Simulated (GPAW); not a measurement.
System: InPt, space group R-3m (No. 166).

The given structure:
```
Pt In
1.0
     1.58244    0.91362    4.32863
    -1.58244    0.91362    4.32863
     0.00000   -1.82725    4.32863
Pt In
1 1
Cartesian
  0.0000 0.0000 0.0000
  0.0000 0.0000 6.4930
```

Method: PAW DFT in plane waves, on a grid or in atomic orbitals, no spin polarisation; energies at scaled volumes of the given cell, shape and fractions fixed, counted from the fit's minimum, third-order Birch-Murnaghan fit (GPAW 26.7.0). Level: PBE.

```csv
setting,value
k mesh,10×10×10
occupations,Fermi–Dirac
smearing width,0.05 eV
potentials,GPAW PAW data sets (gpaw data 1.2.1)
wave cutoff,600 eV
program settings,basis pw
```

Predict the energy and pressure against volume. The volume takes the values 17.65, 18.02, 18.40, 18.77, 19.15, 19.53, 19.90 Å³/atom.

A third-order Birch–Murnaghan fit gives V0 = 18.66 Å³/atom, B0 = 131 GPa and B′ = 5.5. The energy is 25.35 meV/atom at volume 17.65 Å³/atom and 29.21 meV/atom at 19.90 Å³/atom; the lowest computed point is at volume 18.77 Å³/atom (0.27 meV/atom), in a single well. The pressure falls from 8.45 GPa at volume 17.65 Å³/atom to −7.09 GPa at 19.90 Å³/atom, and changes sign near 18.66 Å³/atom.

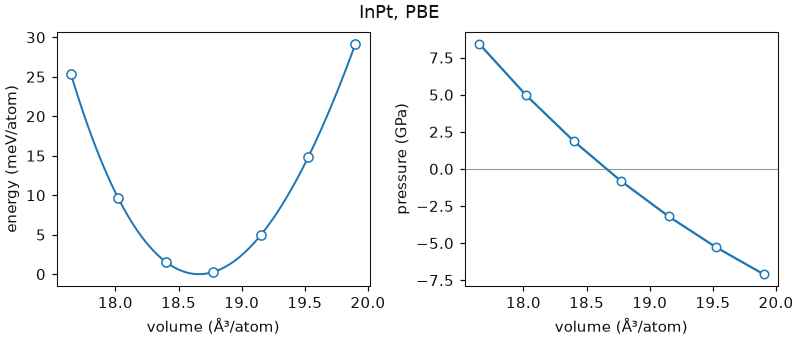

Keep in mind: spin-orbit coupling left out, heavy elements; shape and atomic fractions are frozen while scaling, which makes layered, chain and framework solids too stiff.

Timing: the PBE equation of state behind this (2 atoms in its input) took 15 min (wall time) on one thread of Arm Neoverse V1. The host was shared with other jobs, which can slow a run.
